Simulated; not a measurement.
# Li_i (6-fold void) (0) in a 64-atom cell of LiLaO2 (P2_1/c), part 2 of 2

One charge state (0) of a self-interstitial in LiLaO2 (P2_1/c), run in a cell of 64 host atoms with 1 Li put in.

Plane-wave PAW DFT, PBEsol; relaxation and single points of a defect supercell.

So far: The starting structure; Relaxing the atoms, PBEsol.

**2. Relaxing the atoms, PBEsol (continued)**

Level of this step: plane-wave PAW DFT, PBEsol; relaxation of all atoms of a defect supercell.

Relaxation path (22 of 23):

| step | energy less that of the first step (eV) | largest force component (eV/Å) |
| --- | --- | --- |
| 1 | 0.0000 | 5.8148 |
| 2 | -2.0530 | 1.8917 |
| 3 | -2.8060 | 0.7302 |
| 4 | -3.2445 | 0.3992 |
| 5 | -3.4276 | 0.3374 |
| 6 | -3.5740 | 0.4321 |
| 7 | -3.7175 | 0.4555 |
| 8 | -3.8579 | 0.3466 |
| 9 | -3.9593 | 0.2678 |
| 10 | -4.0658 | 0.3491 |
| 11 | -4.1846 | 0.4324 |
| 13 | -4.4967 | 0.3666 |
| 14 | -4.6257 | 0.2415 |
| 15 | -4.6256 | 0.3932 |
| 16 | -4.6257 | 0.2401 |
| 17 | -4.6256 | 0.3924 |
| 18 | -4.6640 | 0.1239 |
| 19 | -4.6669 | 0.1183 |
| 20 | -4.6762 | 0.0369 |
| 21 | -4.6769 | 0.0263 |
| 22 | -4.6741 | 0.0517 |
| 23 | -4.6777 | 0.0087 |

Relaxation steps 15, 17, 22 were tried and not accepted.

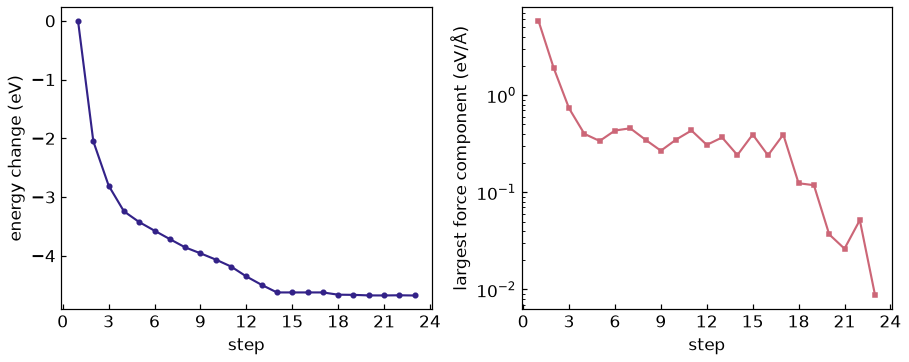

Energy and largest force along the relaxation.

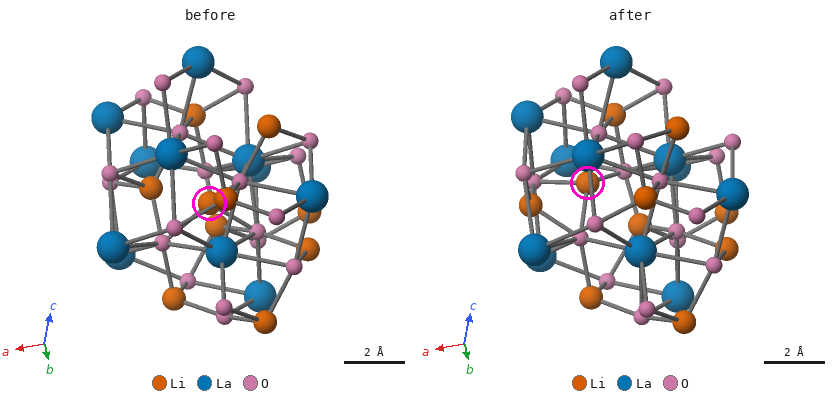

Before and after: the atoms that start within 5 Å of the centre. Li65, which moves most, is ringed if it is among them.

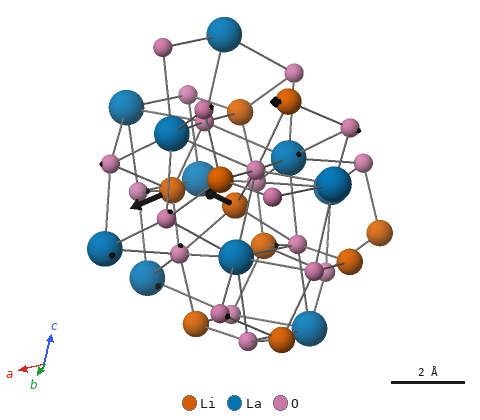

Displacements in the relaxation from the typed sites near the centre, scaled, the mean shift taken out; the longest in the cell stands for 1.86 Å.

The atoms that moved most (Å, from the sites as typed, ahead of the random displacement, the mean shift of all atoms taken out):

| atom | dx | dy | dz | length |
| --- | --- | --- | --- | --- |
| Li65 | -0.882 | 1.640 | 0.064 | 1.863 |
| Li12 | -0.614 | 0.320 | 1.222 | 1.405 |
| Li2 | 0.178 | 0.012 | 0.497 | 0.528 |
| Li6 | 0.101 | -0.060 | 0.343 | 0.363 |
| O60 | 0.139 | 0.047 | -0.210 | 0.256 |
| La28 | -0.141 | -0.073 | -0.142 | 0.214 |
| La20 | 0.067 | -0.175 | 0.011 | 0.188 |
| O42 | 0.042 | -0.163 | -0.077 | 0.185 |

The largest force component ends at 0.0087 eV/Å, within the tolerance of 0.02 eV/Å. The energy fell by 4.68 eV, counted from the randomly displaced start.

Neighbours of Li65 at the end:

| atom | distance (Å) |
| --- | --- |
| O57 | 1.931 |
| O40 | 1.992 |
| O56 | 1.999 |
| O52 | 2.067 |
| Li12 | 2.179 |
| Li1 | 2.556 |
| Li7 | 2.605 |
| La17 | 2.906 |

**3. Single point**

The relaxed structure is kept and the sampling changed to a 2×2×2 shifted mesh. This run also reports how far each state near the gap is spread, and the spin density at the nuclei.

The sampling is now a 2×2×2 shifted mesh.

q0_M1.point/input.yaml reads:

```yaml
crystal:
  checkpoint: "../q0_M1.relax.run"
  host: checkpoint
basis:
  ecutwfc: 420
  xc_grid: 2
hamiltonian:
  xc: pbesol
kpoints:
  mp_grid: { grid: [2, 2, 2], shift: [0.5, 0.5, 0.5] }
magnetization:
  spin_polarized: true
  initial_magnetization: 1
  spin_locking: { lock_magnetization: hard }
scf:
  occupations: { method: fermi_dirac, width: 0.01 }
  max_iter: 100
output:
  forces: true
  eigenvalues: true
  charged_corrections:
    epsilon: [4.5, 4.58, 4.51]
    static_epsilon: [[20.94, 0.0, 1.74], [0.0, 19.87, 0.0], [1.74, 0.0, 23.55]]
    defect_position: [0.441262, 0.633824, 0.55312]
  eigenstates: { localisation: true }
  populations: true
  efg: {}
checkpoint:
  read: "../q0_M1.relax.run"
  write: "../q0_M1.point.run"
  compress: false
  write_wavefunctions: false
  write_every: 100000
```

Started as:

```sh
$ dft run input.yaml --threads 4 --pin off --max-ram 7536MiB --backend cpu --events-out ev --progress --plain --runs-dir out
```

Numbers of over 12 decimals in the logs are rounded to 6 here.

Log:

```text
[...]
crystal.checkpoint: the structure is that of <dir>, a `relax` run, at its step 23: its result, under pbesol at a charge of 0 e; 65 atoms read, 0 with a starting moment; crystal.structure_sha256 for this input is
La: projections on atomic orbitals take those of the free atom [Kr 4d10] 4f0 5s2 5p6 5d1 6s2, of charge +0.00 (hamiltonian.pseudopotentials.projection_atoms); the dataset's partial waves leave at most 1.9e-5 of an orbital's norm unspanned inside its sphere
La: output.efg is read without spin–orbit coupling, which moves field gradients at and beside such atoms by some per cent and up to a factor of two; PAW files take it under magnetization.noncollinear and magnetization.spin_orbit
[...]
Crystal: 65 atoms, lattice volume = 819.245 Å³
Basis set: ecut = 420 eV, 16015 PW (Γ), exchange–correlation on 150×128×150 points (8 copies of the dense FFT grid, shifted against one another)
Bands: 275, of which v1, the nominal top of the filled ones, is band 210 counted from 1 (209 counted from 0)
Symmetry: 1 space group operations
[...]
k-points: 4 of 8 (time reversal used)
[...]
Stability of the state it starts from, as read at its close in the collinear treatment: not read negative (Ritz values of 1 − χ₀K, real part plus size of imaginary part, from 1.1 to 1.3, by its mixing steps under no symmetry); [...]
Starting moments: Σ|m| = 1 μB on 65 of 65 sites; this step starts from the density that it was given
[...]
iter 1 solved again at ethr=2.25e-6 eV; its pass at ethr=3.10e-3 eV (dr2=9.41e-3 eV) is discarded
[...]
SCF iter   8: F=-120078.299095 eV  HF=-120078.299095 eV  |F-HF|=2.90e-9  |Δ(HF+E_count)|=   8.09e-9  Δρ=4.67e-7 (↑3.72e-7 ↓4.67e-7)  dr2=6.56e-9  dr2_m=3.74e-10  M=1.000 μB ∫|m|=1.060 μB  ethr=2.39e-11  ⟨swp⟩=11.4  Hψ=9501  notcnv=0
SCF 1 converged in 8 iterations: F = -120078.299095 eV  dr2 = 6.56e-9
[...]
SCF converged after 8 iterations
[...]
Magnetization: 1.0000 μB (210.0000 up, 209.0000 down)
Absolute magnetization: 1.0661 μB (∫|ρ↑−ρ↓|, with the PAW one-centre terms)
[...]
Per-site moments (μB) at R_I (Å): [(0.000151605, 0.774546), (0.000103417, 0.817652), (0.000666909, 0.787126), [... 62 left out ...]
Free energy (F): -120078.299095 eV
[...]
Internal energy: -120078.299095 eV  (E = F + TS)
E sigma→0 (E₀):  -120078.299095 eV
Entropy (-TS):   -0.000000 eV (-0.000 meV/atom)
Fermi energy:    12.420292 (↑ 12.442571, ↓ 10.636454) eV
[...]
--- Forces (eV/Å), atoms counted from 1 ---
  atom   1  Li    -0.00372828    -0.00368911    -0.00442470
  atom   2  Li     0.00049997    -0.00002222     0.00207563
  [... 14 atoms left out ...]
  atom  17  La     0.00937834    -0.00345923    -0.00097636
  [... 9 atoms left out ...]
  atom  27  La     0.01063863     0.04890062    -0.00338386
  [... 2 atoms left out ...]
  atom  30  La     0.02339016     0.00186278    -0.05749218
  [... 9 atoms left out ...]
  atom  40  O     -0.01136926    -0.01020523    -0.01263218
  [... 5 atoms left out ...]
  atom  46  O     -0.00006157     0.00221459     0.02111874
  [... 5 atoms left out ...]
  atom  52  O      0.00139783    -0.02849329     0.01688197
  [... 4 atoms left out ...]
  atom  57  O     -0.00332057     0.00013791     0.00200208
  [... 3 atoms left out ...]
  atom  61  O     -0.01552711     0.00366898     0.01069790
  [... 3 atoms left out ...]
  atom  65  Li     0.00390700     0.00651926    -0.00259979
  max |Σ_I F_I| component: 4.04e-6 eV/Å
--- PAW observables at the nuclei: V_zz in 10²¹ V/m², potentials from the cell's mean, atoms counted from 1 ---
  atom   1  Li V_zz =    +0.068759   η = 0.5956   by run symmetry: allowed
            electrostatic potential = -174.407329 V   contact ρ = 93.146082 e/Å³   contact ρ_s (e/Å³): all electrons +0.001172, valence +0.001177
  [... 30 lines on atoms farther from the defect left out ...]
  atom  17  La V_zz =    -9.472181   η = 0.7774   by run symmetry: allowed
[...]
atom  27  La V_zz =   -11.578124   η = 0.6842   by run symmetry: allowed
[...]
atom  30  La V_zz =    +5.796009   η = 0.9989   by run symmetry: allowed
[...]
atom  40  O  V_zz =    -0.944298   η = 0.8596   by run symmetry: allowed
[...]
atom  46  O  V_zz =    -1.224380   η = 0.4092   by run symmetry: allowed
[...]
atom  52  O  V_zz =    +1.934575   η = 0.4047   by run symmetry: allowed
[...]
atom  57  O  V_zz =    +1.739900   η = 0.4434   by run symmetry: allowed
[...]
atom  61  O  V_zz =    +1.709383   η = 0.2586   by run symmetry: allowed
[...]
atom  65  Li V_zz =    +0.151357   η = 0.7087   by run symmetry: allowed
[...]
--- Band table (eV; the first three rows and the last of 8) ---
[...]
[... further k-points left out ...]
--- Löwdin populations: 65 sites ---
  site symbol       q [e]    m [muB]
     0     Li      2.2572     0.0002
     1     Li      2.2602     0.0003
  [... 14 atoms left out ...]
    16     La     10.2568     0.0050
  [... 9 atoms left out ...]
    26     La     10.2430     0.0532
  [... 2 atoms left out ...]
    29     La     10.2931     0.2013
  [... 9 atoms left out ...]
    39      O      6.6758     0.0004
  [... 5 atoms left out ...]
    45      O      6.6718     0.0013
  [... 5 atoms left out ...]
    51      O      6.7873    -0.0014
  [... 4 atoms left out ...]
    56      O      6.8155     0.0014
  [... 3 atoms left out ...]
    60      O      6.7371     0.0038
  [... 3 atoms left out ...]
    64     Li      2.2586     0.0010
  spilling = 0.004662 (of n_electrons = 419.000000)
```

Wall time 2.8 min (4 threads of Arm Neoverse V2, shared host); peak memory 4.8 GiB; 11 min of CPU time.

Reading the cycles: dr2 is the Hartree energy of the density residual (eV), the measure of convergence; HF is the Harris–Foulkes estimate of the energy, which meets the free energy F at convergence.

Under PBEsol at a 2×2×2 shifted mesh the largest force component on this structure is 0.06 eV/Å.

From eigenstates.tsv, first k-point; energies on the run's zero. The participation number counts the atoms that a state is spread over, of 65; bands count from 0.

| spin | band | energy (eV) | occupation | participation | largest share on | share |
| --- | --- | --- | --- | --- | --- | --- |
| down | 203 | 8.393 | 1.00 | 32.3 | O34 | 0.07 |
| down | 204 | 8.441 | 1.00 | 29.7 | O33 | 0.06 |
| down | 205 | 8.464 | 1.00 | 30.5 | O62 | 0.07 |
| down | 206 | 8.494 | 1.00 | 29.7 | O58 | 0.08 |
| down | 207 | 8.570 | 1.00 | 28.8 | O63 | 0.06 |
| down | 208 | 8.614 | 1.00 | 29.8 | O46 | 0.06 |
| down | 209 | 12.700 | 0.00 | 39.7 | La20 | 0.05 |
| down | 210 | 12.762 | 0.00 | 41.7 | La23 | 0.05 |
| down | 211 | 12.786 | 0.00 | 38.0 | La29 | 0.06 |
| down | 212 | 12.850 | 0.00 | 40.5 | La17 | 0.05 |
| down | 213 | 12.935 | 0.00 | 34.9 | La20 | 0.07 |
| up | 204 | 8.437 | 1.00 | 29.7 | O33 | 0.06 |
| up | 205 | 8.460 | 1.00 | 30.2 | O62 | 0.07 |
| up | 206 | 8.488 | 1.00 | 29.9 | O58 | 0.08 |
| up | 207 | 8.565 | 1.00 | 29.0 | O52 | 0.06 |
| up | 208 | 8.611 | 1.00 | 29.7 | O46 | 0.06 |
| up | 209 | 12.295 | 1.00 | 12.8 | La20 | 0.16 |
| up | 210 | 12.706 | 0.00 | 39.1 | La22 | 0.06 |
| up | 211 | 12.733 | 0.00 | 41.2 | La23 | 0.06 |
| up | 212 | 12.802 | 0.00 | 37.1 | La26 | 0.07 |
| up | 213 | 12.868 | 0.00 | 35.8 | La21 | 0.08 |
| up | 214 | 12.926 | 0.00 | 34.3 | La19 | 0.07 |

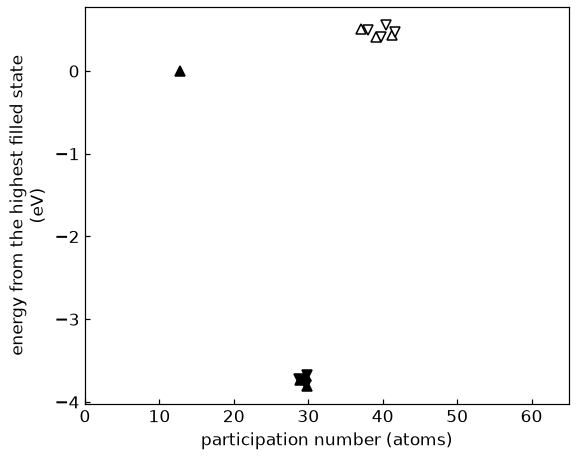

States next to the filling edge at the first k-point: energy against spread. Filled marks are occupied, open marks empty; triangles up and down are the spins.

Under PBEsol at the first k-point of a 2×2×2 shifted mesh, the highest filled state is spin up, spread over 13 of 65 atoms, and the lowest empty one, 0.41 eV above it, is spin down, spread over 40 of 65 atoms.

Löwdin populations of the atoms near the centre, and their excess over far atoms of the same element, which can also hold differences between inequivalent host sites (the log counts sites from 0):

| atom | distance from the centre (Å) | electrons | excess |
| --- | --- | --- | --- |
| Li65 | 1.86 | 2.259 | 0.001 |
| O52 | 1.97 | 6.787 | 0.088 |
| La30 | 2.07 | 10.293 | 0.031 |
| O61 | 2.08 | 6.737 | 0.038 |
| La17 | 2.10 | 10.257 | -0.005 |
| O46 | 2.18 | 6.672 | -0.027 |
| O40 | 2.50 | 6.676 | -0.023 |
| Li1 | 2.52 | 2.257 | 0.000 |

The largest moments in the atoms' spheres: La20 0.06, La30 0.05, La23 0.05, La27 0.02, O64 0.01, Li8 0.01 μB.

Isotropic hyperfine couplings from the contact spin densities (Fermi contact term with core polarisation, no dipolar part), the largest:

| atom | isotope | distance from the centre (Å) | contact spin density (e/Å³) | A (MHz) |
| --- | --- | --- | --- | --- |
| La20 | 139La | 3.90 | 0.394 | 37.1 |
| La30 | 139La | 2.07 | 0.226 | 21.3 |
| Li8 | 7Li | 4.98 | 0.0541 | 13.9 |
| La27 | 139La | 3.03 | -0.108 | -10.1 |
| O64 | 17O | 5.10 | 0.0887 | -8.0 |
| La24 | 139La | 4.72 | -0.0461 | -4.3 |
| O37 | 17O | 6.01 | 0.0352 | -3.2 |
| La31 | 139La | 5.27 | -0.0332 | -3.1 |
| La18 | 139La | 5.47 | -0.0313 | -3.0 |
| O35 | 17O | 3.23 | -0.0284 | 2.6 |

**4. What came out**

| Item | Value |
| --- | --- |
| charge | 0 |
| total moment | 1.00 μB, locked in the input |
| energy gained in the first finished relaxation of this state as set up | 4.68 eV, from the start as set up |
| largest displacement from the places given at the start | 1.86 Å |
| neighbours of Li65 | O 1.93, O 1.99, O 2.00, O 2.07, Li 2.18, Li 2.56, Li 2.61 Å |
| highest filled state at the first k-point | spin up, spread over 13 of 65 atoms |
| lowest empty state at the first k-point | 0.41 eV above it, spin down, spread over 40 of 65 atoms |
| largest contact hyperfine coupling | 37 MHz (139La, La20) |

**Reading.** At charge 0 the cell relaxes by 4.68 eV from its start (a figure that depends in part on that start) in its first finished relaxation; after the last one (PBEsol) atoms stand up to 1.86 Å from the places given at the start; at the first k-point the highest filled state is spread over 13 of 65 atoms and the lowest empty one lies 0.41 eV above it. The energy fell by 4.678 eV from the randomly displaced start; against the sites as typed, Li65 ends farthest off, by 1.86 Å, once the mean shift is taken out. Li65 ends 1.86 Å from where it was put, so the defect's name tells the start alone. Keep in mind: PBEsol makes the gap too small and tends to spread out bound carriers; spin–orbit coupling, which can matter with heavy atoms, is left out.

[Logs are printed without paths, hosts, clocks, repeated set-up lines and the standing remarks that a program may print on its own settings, such as how far it seeks lower states.]

[Hosts, paths, dates, database ids (printed as entryN), source tags and the programs' standing remarks are cut or masked in the printed files.]

[A defect's name tells the site on which it was built; relaxed atoms can leave that site.]

[For some hosts the program warned that the k-mesh of the response run may be too coarse for force constants and the static dielectric constant; such warnings are not shown here.]
